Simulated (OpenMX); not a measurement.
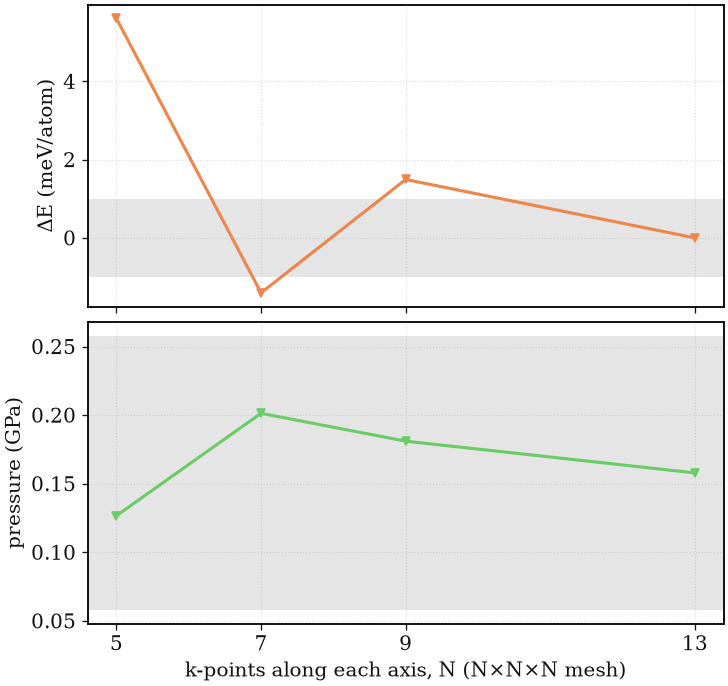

Convergence test: the k-point mesh is varied and all else is held.
System: Ca (P-1, 1 atom in the cell).
Method: OpenMX 3.8.5, Kohn-Sham DFT of a periodic cell, PBE, OpenMX 2013 PBE set; Fermi–Dirac smearing of 0.05 eV.
ΔE is the free energy less its value at the densest setting, 13×13×13.
Dashed lines or grey bands mark the tolerance: 1 meV/atom and 0.1 GPa.

Q: What is enough for the free energy to 1 meV/atom?

A: The free energy at the last setting but one, 9×9×9, is still more than 1 meV/atom from the densest setting's value, so the scan doesn't show it converged. It is off by +5.6 meV/atom at 5×5×5, −1.4 meV/atom at 7×7×7 and +1.5 meV/atom at 9×9×9. The energy doesn't approach its limit from one side: k-point sampling isn't variational. The system is metallic at this level, and the Fermi surface makes the k-point sum converge slowly and unevenly.

Q: How does the pressure behave (tolerance 0.1 GPa)?

A: The pressure is within 0.1 GPa of the densest setting's value at every setting shown, 5×5×5 included. The largest deviation is 0.04 GPa.

Run times: 4 timed runs behind this (PBE single point) took 18 to 27 s of wall time each, on one thread of Arm Neoverse V1 or Intel Xeon Platinum 8488C (Sapphire Rapids). Launch command: `openmx Ca.dat -nt 1 > Ca.std`. The hosts were shared, so the times are rough.
